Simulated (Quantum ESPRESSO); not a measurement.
Run report: TiSi, relaxation of cell and atoms

- system: TiSi (2 atoms in the cell)
- method: Kohn-Sham DFT of a periodic cell, PBEsol, DFT+U, GBRV 1.5 PBEsol, no spin polarisation (Quantum ESPRESSO 7.5)

The structure derives from a Materials Project entry.

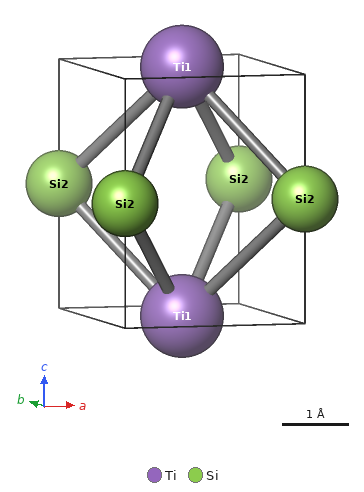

Figure 1. The input geometry (ball-and-stick view of the cell of the calculation, seen slightly off an axis; atoms are numbered from 1 in the order of the input). An atom can appear more than once, as a periodic image.

## The input
```
&CONTROL
  calculation = 'vc-relax'
  prefix = 'pwscf'
  outdir = './tmp'
  pseudo_dir = './pseudo'
  tprnfor = .true.
  tstress = .true.
  disk_io = 'low'
  nstep = 40
  forc_conv_thr = 0.0004
  etot_conv_thr = 1d-05
/
&SYSTEM
  ibrav = 0
  A = 2.7897731
  nat = 2
  ntyp = 2
  ecutwfc = 45
  ecutrho = 360
  nbnd = 17
  occupations = 'smearing'
  smearing = 'fd'
  degauss = 0.00367493
/
&ELECTRONS
  conv_thr = 4d-10
  electron_maxstep = 120
  mixing_beta = 0.3
/
&IONS
  ion_dynamics = 'bfgs'
/
&CELL
  cell_dynamics = 'bfgs'
  press = 0
  press_conv_thr = 0.3
/
ATOMIC_SPECIES
Ti    47.8670 ti_pbesol_v1.4.uspp.F.UPF
Si    28.0850 si_pbesol_v1.uspp.F.UPF
CELL_PARAMETERS alat
   0.6510128010   -0.7590667499    0.0000000000
   0.6510128010    0.7590667499    0.0000000000
   0.0000000000    0.0000000000    1.3635280948
ATOMIC_POSITIONS alat
Ti     0.6510128010    0.0000000000    0.0000000000
Si     0.0000000000    0.0000000000    0.6817640474
K_POINTS automatic
10 10 7 0 0 0
HUBBARD {ortho-atomic}
U Ti-3d 1.0
```

Run as:
```bash
OMP_NUM_THREADS=1 mpirun -n 2 pw.x -nk 2 -in pw.in > pw.out
```

## What the program printed
```
This program is part of the open-source Quantum ESPRESSO suite
     for quantum simulation of materials; please cite
         "P. Giannozzi et al., J. Phys.:Condens. Matter 21 395502 (2009);
         "P. Giannozzi et al., J. Phys.:Condens. Matter 29 465901 (2017);
         "P. Giannozzi et al., J. Chem. Phys. 152 154105 (2020);
          URL
     in publications or presentations arising from this work. More details at

     Message from routine setup:
     using ibrav=0 with symmetry is DISCOURAGED, use correct ibrav instead

     K-points division:     npool     =       2
     Subspace diagonalization in iterative solution of the eigenvalue problem:
     a serial algorithm will be used

     G-vector sticks info
     --------------------
     sticks:   dense  smooth     PW     G-vecs:    dense   smooth      PW
     Sum         781     399    133                22771     8065    1541

     Using Slab Decomposition

     bravais-lattice index     =            0
     lattice parameter (alat)  =       5.2719  a.u.
     unit-cell volume          =     197.4544 (a.u.)^3
     number of atoms/cell      =            2
     number of atomic types    =            2
     number of electrons       =        16.00
     number of Kohn-Sham states=           17
     kinetic-energy cutoff     =      45.0000  Ry
     charge density cutoff     =     360.0000  Ry
     scf convergence threshold =      4.0E-10
     mixing beta               =       0.3000
     number of iterations used =            8  plain     mixing
     energy convergence thresh.=      1.0E-05
     force convergence thresh. =      4.0E-04
     press convergence thresh. =      3.0E-01
     Exchange-correlation= SLA  PW   PSX  PSC
                           (   1   4  10   8   0   0   0)
     nstep                     =           40

     Hubbard projectors: ortho-atomic
     Hubbard parameters of DFT+U (Dudarev formulation) in eV:
     U(Ti-3d) =  1.0000

     Internal variables: lda_plus_u =T, lda_plus_u_kind = 0

     Internal variables: orbital_resolved =F, hub_pot_fix =F, apply_U = F

     celldm(1)=   5.271907  celldm(2)=   0.000000  celldm(3)=   0.000000
     celldm(4)=   0.000000  celldm(5)=   0.000000  celldm(6)=   0.000000

     crystal axes: (cart. coord. in units of alat)
               a(1) = (   0.651013  -0.759067   0.000000 )
               a(2) = (   0.651013   0.759067   0.000000 )
               a(3) = (   0.000000   0.000000   1.363528 )

     reciprocal axes: (cart. coord. in units 2 pi/alat)
               b(1) = (  0.768034 -0.658704  0.000000 )
               b(2) = (  0.768034  0.658704 -0.000000 )
               b(3) = ( -0.000000  0.000000  0.733392 )

     PseudoPot. # 1 for Ti read from file:
     ti_pbesol_v1.4.uspp.F.UPF
     Pseudo is Ultrasoft + core correction, Zval = 12.0
     Generated by new atomic code, or converted to UPF format
     Using radial grid of  851 points,  6 beta functions with:
                l(1) =   0
                l(2) =   0
                l(3) =   1
                l(4) =   1
                l(5) =   2
                l(6) =   2
     Q(r) pseudized with  6 coefficients,  rinner =    1.000   1.000   1.000
                                                       1.000   1.000

     PseudoPot. # 2 for Si read from file:
     si_pbesol_v1.uspp.F.UPF
     Pseudo is Ultrasoft + core correction, Zval =  4.0
     Generated by new atomic code, or converted to UPF format
     Using radial grid of  899 points,  6 beta functions with:
                l(1) =   0
                l(2) =   0
                l(3) =   1
                l(4) =   1
                l(5) =   2
                l(6) =   2
     Q(r) pseudized with  8 coefficients,  rinner =    0.900   0.900   0.900
                                                       0.900   0.900

     atomic species   valence    mass     pseudopotential
     Ti               12.00    47.86700     Ti( 1.00)
     Si                4.00    28.08500     Si( 1.00)

      8 Sym. Ops., with inversion, found

   Cartesian axes

     site n.     atom                  positions (alat units)
         1        Ti     tau(   1) = (   0.6510128   0.0000000   0.0000000  )
         2        Si     tau(   2) = (   0.0000000   0.0000000   0.6817640  )

     number of k points=   124  Fermi-Dirac smearing, width (Ry)=  0.0037

     Number of k-points >= 100: set verbosity='high' to print them.

     Dense  grid:    22771 G-vectors     FFT dimensions: (  32,  32,  45)

     Smooth grid:     8065 G-vectors     FFT dimensions: (  24,  24,  32)

     Check: negative core charge=   -0.000009

     Initial potential from superposition of free atoms

     starting charge      14.9993, renormalised to      16.0000

     negative rho (up, down):  9.307E-04 0.000E+00

     STARTING HUBBARD OCCUPATIONS:

     =================== HUBBARD OCCUPATIONS ===================
     ------------------------ ATOM    1 ------------------------
     Tr[ns(  1)] =   1.00000
     eigenvalues:
       0.100  0.100  0.100  0.100  0.100
     eigenvectors (columns):
       1.000  0.000  0.000  0.000  0.000
       0.000  1.000  0.000  0.000  0.000
       0.000  0.000  1.000  0.000  0.000
       0.000  0.000  0.000  1.000  0.000
       0.000  0.000  0.000  0.000  1.000
     occupation matrix ns (before diag.):
       0.100  0.000  0.000  0.000  0.000
       0.000  0.100  0.000  0.000  0.000
       0.000  0.000  0.100  0.000  0.000
       0.000  0.000  0.000  0.100  0.000
       0.000  0.000  0.000  0.000  0.100

     Number of occupied Hubbard levels =    1.0000

     Atomic wfc used for Hubbard projectors are orthogonalized

     Starting wfcs are   14 randomized atomic wfcs +    3 random wfcs

     Self-consistent Calculation

     iteration #  1     ecut=    45.00 Ry     beta= 0.30
     Davidson diagonalization with overlap
     ethr =  1.00E-02,  avg # of iterations =  5.5

     =================== HUBBARD OCCUPATIONS ===================
     ------------------------ ATOM    1 ------------------------
     Tr[ns(  1)] =   2.03107
     eigenvalues:
       0.148  0.149  0.190  0.201  0.328
     eigenvectors (columns):
      -0.485  0.000 -0.000  0.874  0.000
      -0.000 -0.000  1.000 -0.000  0.000
      -0.000 -1.000 -0.000  0.000  0.000
       0.874 -0.000  0.000  0.485 -0.000
       0.000  0.000 -0.000 -0.000  1.000
     occupation matrix ns (before diag.):
       0.188 -0.000 -0.000  0.023  0.000
      -0.000  0.190 -0.000  0.000  0.000
      -0.000 -0.000  0.149  0.000  0.000
       0.023  0.000  0.000  0.160 -0.000
       0.000  0.000  0.000 -0.000  0.328

     Number of occupied Hubbard levels =    2.0311

     negative rho (up, down):  9.403E-04 0.000E+00

     total energy              =    -128.65458314 Ry
     estimated scf accuracy    <       0.42755190 Ry

     iteration #  2     ecut=    45.00 Ry     beta= 0.30
     Davidson diagonalization with overlap
     ethr =  2.67E-03,  avg # of iterations =  1.7

     negative rho (up, down):  8.686E-04 0.000E+00

     total energy              =    -128.72324209 Ry
     estimated scf accuracy    <       0.06671580 Ry

     iteration #  3     ecut=    45.00 Ry     beta= 0.30
     Davidson diagonalization with overlap
     ethr =  4.17E-04,  avg # of iterations =  1.3

     negative rho (up, down):  7.781E-04 0.000E+00

     total energy              =    -128.72444303 Ry
     estimated scf accuracy    <       0.01249452 Ry

     iteration #  4     ecut=    45.00 Ry     beta= 0.30
     Davidson diagonalization with overlap
     ethr =  7.81E-05,  avg # of iterations =  2.4

     negative rho (up, down):  7.045E-04 0.000E+00

     total energy              =    -128.72659334 Ry
     estimated scf accuracy    <       0.00100294 Ry

     iteration #  5     ecut=    45.00 Ry     beta= 0.30
     Davidson diagonalization with overlap
     ethr =  6.27E-06,  avg # of iterations =  3.0

     negative rho (up, down):  6.835E-04 0.000E+00

     total energy              =    -128.72666331 Ry
     estimated scf accuracy    <       0.00043265 Ry

     iteration #  6     ecut=    45.00 Ry     beta= 0.30
     Davidson diagonalization with overlap
     ethr =  2.70E-06,  avg # of iterations =  1.9

     negative rho (up, down):  6.789E-04 0.000E+00

     total energy              =    -128.72676902 Ry
     estimated scf accuracy    <       0.00006577 Ry

     iteration #  7     ecut=    45.00 Ry     beta= 0.30
     Davidson diagonalization with overlap
     ethr =  4.11E-07,  avg # of iterations =  1.8

     negative rho (up, down):  6.789E-04 0.000E+00

     total energy              =    -128.72677732 Ry
     estimated scf accuracy    <       0.00000276 Ry

     iteration #  8     ecut=    45.00 Ry     beta= 0.30
     Davidson diagonalization with overlap
     ethr =  1.72E-08,  avg # of iterations =  3.7

     negative rho (up, down):  6.790E-04 0.000E+00

     total energy              =    -128.72677849 Ry
     estimated scf accuracy    <       0.00000009 Ry

     iteration #  9     ecut=    45.00 Ry     beta= 0.30
     Davidson diagonalization with overlap
     ethr =  5.76E-10,  avg # of iterations =  2.2

     negative rho (up, down):  6.789E-04 0.000E+00

     total energy              =    -128.72677852 Ry
     estimated scf accuracy    <       0.00000001 Ry

     iteration # 10     ecut=    45.00 Ry     beta= 0.30
     Davidson diagonalization with overlap
     ethr =  7.59E-11,  avg # of iterations =  2.0

     negative rho (up, down):  6.789E-04 0.000E+00

     total energy              =    -128.72677852 Ry
     estimated scf accuracy    <          7.4E-09 Ry

[... 64 further cycles ...]
     iteration #  4     ecut=    45.00 Ry     beta= 0.30
     Davidson diagonalization with overlap
     ethr =  6.52E-05,  avg # of iterations =  2.2

     negative rho (up, down):  6.806E-04 0.000E+00

     total energy              =    -128.72708903 Ry
     estimated scf accuracy    <       0.00093367 Ry

     iteration #  5     ecut=    45.00 Ry     beta= 0.30
     Davidson diagonalization with overlap
     ethr =  5.84E-06,  avg # of iterations =  2.5

     negative rho (up, down):  6.699E-04 0.000E+00

     total energy              =    -128.72703655 Ry
     estimated scf accuracy    <       0.00062983 Ry

     iteration #  6     ecut=    45.00 Ry     beta= 0.30
     Davidson diagonalization with overlap
     ethr =  3.94E-06,  avg # of iterations =  1.9

     negative rho (up, down):  6.638E-04 0.000E+00

     total energy              =    -128.72722593 Ry
     estimated scf accuracy    <       0.00033614 Ry

     iteration #  7     ecut=    45.00 Ry     beta= 0.30
     Davidson diagonalization with overlap
     ethr =  2.10E-06,  avg # of iterations =  1.2

     negative rho (up, down):  6.631E-04 0.000E+00

     total energy              =    -128.72725450 Ry
     estimated scf accuracy    <       0.00001615 Ry

     iteration #  8     ecut=    45.00 Ry     beta= 0.30
     Davidson diagonalization with overlap
     ethr =  1.01E-07,  avg # of iterations =  1.4

     negative rho (up, down):  6.630E-04 0.000E+00

     total energy              =    -128.72725576 Ry
     estimated scf accuracy    <       0.00000137 Ry

     iteration #  9     ecut=    45.00 Ry     beta= 0.30
     Davidson diagonalization with overlap
     ethr =  8.56E-09,  avg # of iterations =  1.4

     negative rho (up, down):  6.628E-04 0.000E+00

     total energy              =    -128.72725579 Ry
     estimated scf accuracy    <       0.00000023 Ry

     iteration # 10     ecut=    45.00 Ry     beta= 0.30
     Davidson diagonalization with overlap
     ethr =  1.43E-09,  avg # of iterations =  2.0

     negative rho (up, down):  6.628E-04 0.000E+00

     total energy              =    -128.72725584 Ry
     estimated scf accuracy    <          1.1E-09 Ry

     iteration # 11     ecut=    45.00 Ry     beta= 0.30
     Davidson diagonalization with overlap
     ethr =  6.97E-12,  avg # of iterations =  4.7

     negative rho (up, down):  6.628E-04 0.000E+00

     total energy              =    -128.72725584 Ry
     estimated scf accuracy    <          4.4E-10 Ry

     iteration # 12     ecut=    45.00 Ry     beta= 0.30
     Davidson diagonalization with overlap
     ethr =  2.77E-12,  avg # of iterations =  1.2

     negative rho (up, down):  6.627E-04 0.000E+00

     total energy              =    -128.72725584 Ry
     estimated scf accuracy    <          3.7E-11 Ry

     iteration # 13     ecut=    45.00 Ry     beta= 0.30
     Davidson diagonalization with overlap
     ethr =  2.30E-13,  avg # of iterations =  2.0

     negative rho (up, down):  6.627E-04 0.000E+00

     End of self-consistent calculation

     =================== HUBBARD OCCUPATIONS ===================
     ------------------------ ATOM    1 ------------------------
     Tr[ns(  1)] =   2.68934
     eigenvalues:
       0.172  0.204  0.263  0.277  0.428
     eigenvectors (columns):
       0.301  0.000 -0.000 -0.954  0.000
       0.000 -0.000 -1.000  0.000  0.000
       0.000 -1.000  0.000  0.000  0.000
      -0.954 -0.000 -0.000 -0.301 -0.000
      -0.000  0.000  0.000  0.000  1.000
     occupation matrix ns (before diag.):
       0.268 -0.000 -0.000  0.030  0.000
      -0.000  0.263 -0.000  0.000  0.000
      -0.000 -0.000  0.204  0.000  0.000
       0.030  0.000  0.000  0.182 -0.000
       0.000  0.000  0.000 -0.000  0.428

     Number of occupied Hubbard levels =    2.6893

     Number of k-points >= 100: set verbosity='high' to print the bands.

     the Fermi energy is    13.6912 ev

!    total energy              =    -128.72725584 Ry
     estimated scf accuracy    <          1.3E-12 Ry
     smearing contrib. (-TS)   =      -0.00064662 Ry
     internal energy E=F+TS    =    -128.72660923 Ry

     The total energy is F=E-TS. E is the sum of the following terms:
     one-electron contribution =     -45.43525569 Ry
     hartree contribution      =      29.68447558 Ry
     xc contribution           =     -22.34575316 Ry
     ewald contribution        =     -90.69945157 Ry
     Hubbard energy            =       0.06937561 Ry

     convergence has been achieved in  13 iterations

     negative rho (up, down):  6.627E-04 0.000E+00

     Forces acting on atoms (cartesian axes, Ry/au):

     atom    1 type  1   force =     0.00000000    0.00000000    0.00000000
     atom    2 type  2   force =     0.00000000    0.00000000    0.00000000

     Total force =     0.000000     Total SCF correction =     0.000000

     Computing stress (Cartesian axis) and pressure

     negative rho (up, down):  6.627E-04 0.000E+00
          total   stress  (Ry/bohr**3)                   (kbar)     P=       -0.02
   0.00000001   0.00000000   0.00000000            0.00        0.00        0.00
   0.00000000   0.00000007   0.00000000            0.00        0.01        0.00
   0.00000000   0.00000000  -0.00000042            0.00        0.00       -0.06

=------------------------------------------------------------------------------=
   JOB DONE.
=------------------------------------------------------------------------------=
```

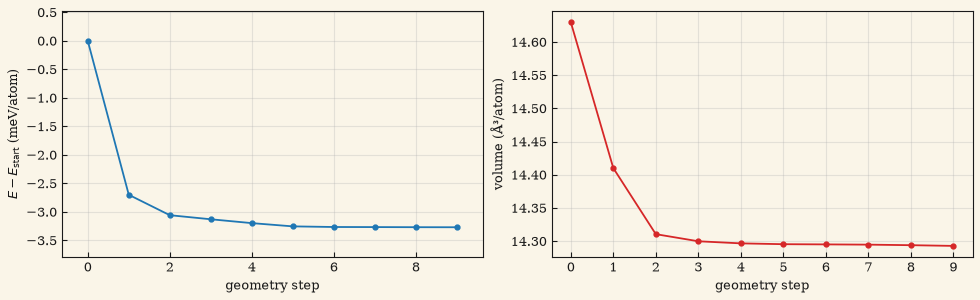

Figure 2. Progress of the relaxation, step by step (steps are counted from 0).

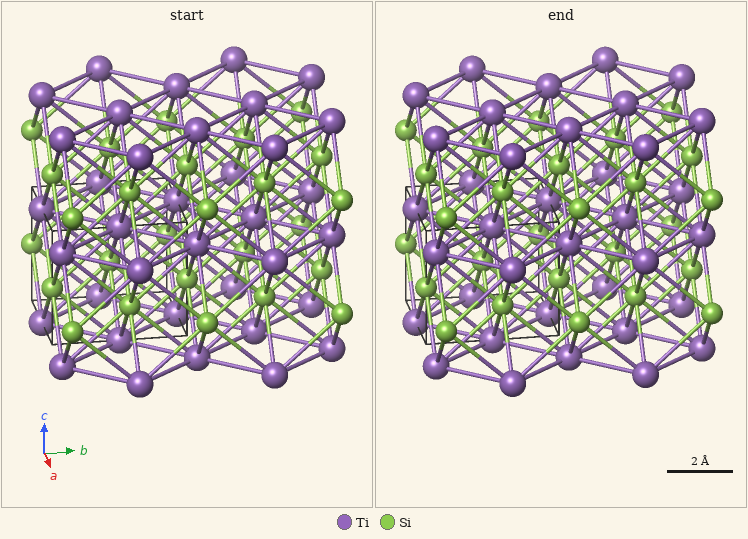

Figure 3. Before (left) and after (right) the relaxation, at one scale (ball-and-stick view of the cell 2 times as large as that of the calculation, set on its symmetry axes, repeated 2 × 2 × 2, seen at an oblique angle). The atoms keep their places relative to the cell (all moves are under 0.005 Å). Cell: a 3.632 → 3.600 Å (−0.9 %), b 4.235 → 4.177 Å (−1.4 %), c 3.804 → 3.802 Å (−0.1 %). Volume −2.3 %. Among the contacts that change: Ti1–Ti1 2.790 → 2.757 Å, Ti1–Si2 2.846 → 2.824 Å. The space group stays Cmmm (No. 65). The energy falls by 3.3 meV per atom in 9 geometry steps. All forces vanish by symmetry, so only the cell relaxes. (Atoms are counted from 1 in the order of the input.)

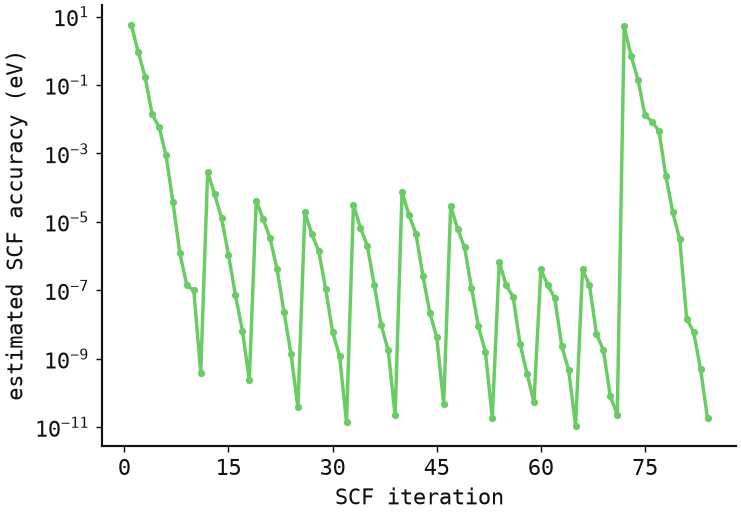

Figure 4. Convergence of the self-consistent field: estimated SCF accuracy against the iteration. The field takes 84 iterations in all.

## Results in brief

| quantity | value |
| --- | --- |
| outcome | converged |
| space group (tolerance 0.01 Å) | Cmmm (65) |
| electrons treated | 16 |
| free energy | −1751.4235 eV |
| Fermi energy | 13.691 eV |
| gap on the k-point mesh | none (metallic) |
| pressure | 0.00 GPa |
| final volume | 28.59 Å³ |
| largest force (length of the vector) at the end | under 0.001 eV/Å |
| final cell | a = 2.757 Å, b = 2.757 Å, c = 3.802 Å, α = 90.00°, β = 90.00°, γ = 98.48° |
| hardware | 2 threads of Arm Neoverse V2, 24 GiB of memory available, shared host |
| wall time | 2.6 min (CPU time 5.1 min) |
| peak memory | 0.22 GiB |

Notes on the run: negative rho.
